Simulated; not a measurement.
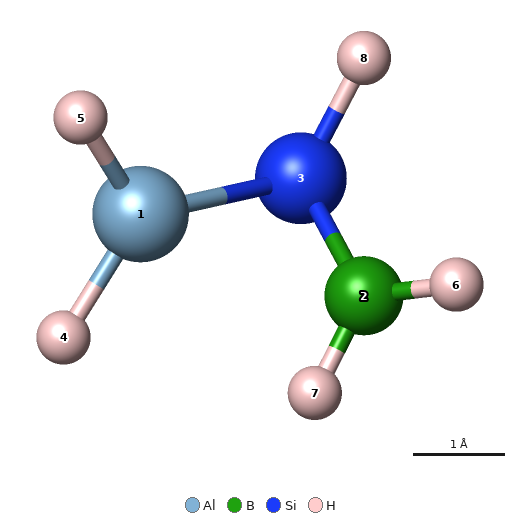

*The structure as given in the input (ball-and-stick view, seen at a tilt; atoms are numbered from 1 in the order of the input). Sticks mark near contacts.*

Bond lengths as drawn: Al–H 1.61 to 1.63 Å, Al–Si 2.35 Å, B–H 1.21 Å, B–Si 1.93 Å and H–Si 1.52 Å.

# Run report: AlBSiH₅ (charge −1), single-point calculation

- system: AlBSiH₅, charge −1
- method: RKS PBE0-D4/def2-TZVPPD

The geometry comes from this level: PBE0-D4/def2-TZVPD.

**Input file**
```yaml
crystal:
  periodic: [false, false, false]
  atoms:
    - {symbol: Al, position_ang: [-0.281522, 0.710420, -1.161092]}
    - {symbol: B, position_ang: [-0.515823, 0.265264, 1.439682]}
    - {symbol: Si, position_ang: [0.500055, -0.930934, 0.323333]}
    - {symbol: H, position_ang: [-1.825804, 0.790820, -1.621743]}
    - {symbol: H, position_ang: [0.622898, 1.767646, -2.003033]}
    - {symbol: H, position_ang: [-0.098709, 0.799804, 2.442842]}
    - {symbol: H, position_ang: [-1.691890, 0.461784, 1.211495]}
    - {symbol: H, position_ang: [1.977927, -0.823412, 0.657115]}
basis:
  gaussian: {orbitals: "def2-TZVPPD.json"}
total_charge: -1
hamiltonian: {xc: pbe0, dispersion: d4}
output: {orbitals: {seedname: orbitals}}
```

Launch command:
```bash
dft run in.yaml --threads 2 --pin off --events-out ev --progress --plain --max-ram 4352MiB
```

**Output**
```
Functional definition: PBE0
  name "PBE0"
  cite "Adamo & Barone, J. Chem. Phys. 110, 6158 (1999) doi:10.1063/1.478522"
  cite "Perdew, Burke & Ernzerhof, Phys. Rev. Lett. 77, 3865 (1996) doi:10.1103/PhysRevLett.77.3865"
  parent pbe
  parameter a = 0.25
  parameter kappa = 0.804
  parameter beta = 0.06672455060314922
  exchange = (1 - a)*pbe_x(kappa = kappa, mu = beta*pi^2/3) + a*exact_x
  correlation = pbe_c(beta = beta)
1093 factors; their error is unknown
mean field evaluation 1: about -15223.2540 eV, gradient 2.3e1 eV
mean field evaluation 2: about -15221.5508 eV, gradient 3.1e1 eV
mean field evaluation 4: about -15225.1763 eV, gradient 1.9e0 eV
mean field evaluation 8: about -15225.2230 eV, gradient 3.6e-2 eV
mean field -15225.22303838 eV, -559.5166266335 hartree, gradient 4.2e-5 eV, S^2 0.000000; 0 other end points of the search recorded, 0 dependent functions left out
reference -15225.22308203 eV, -559.5166282376 hartree; 19, 19 occupied and 199, 199 virtual orbitals, 1093 factors
Total energy: -15225.39874043 eV, -559.5230835649 hartree
```

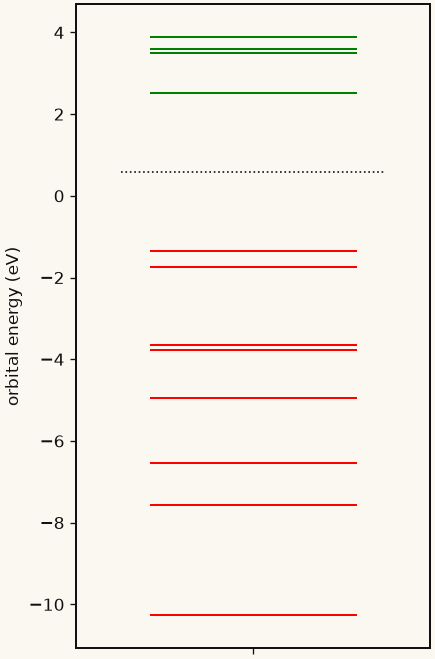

*Orbital energies near the frontier; the dotted line parts filled from empty levels, and levels within 0.02 eV of each other stand side by side.*

Highest filled −1.35 eV, lowest empty 2.52 eV, 3.87 eV apart.

**Key numbers**

```csv
quantity,value
outcome,converged
total energy,−15225.3987 eV
mean-field energy,−15225.2231 eV
dispersion energy,−0.1757 eV
SCF solution under orbital rotations,stable
HOMO,−1.35 eV
LUMO,2.52 eV
hardware,"2 threads of Arm Neoverse V2, 23 GiB of memory available, shared host"
wall time,3.2 s (CPU time 6.2 s)
peak memory,0.43 GiB
```
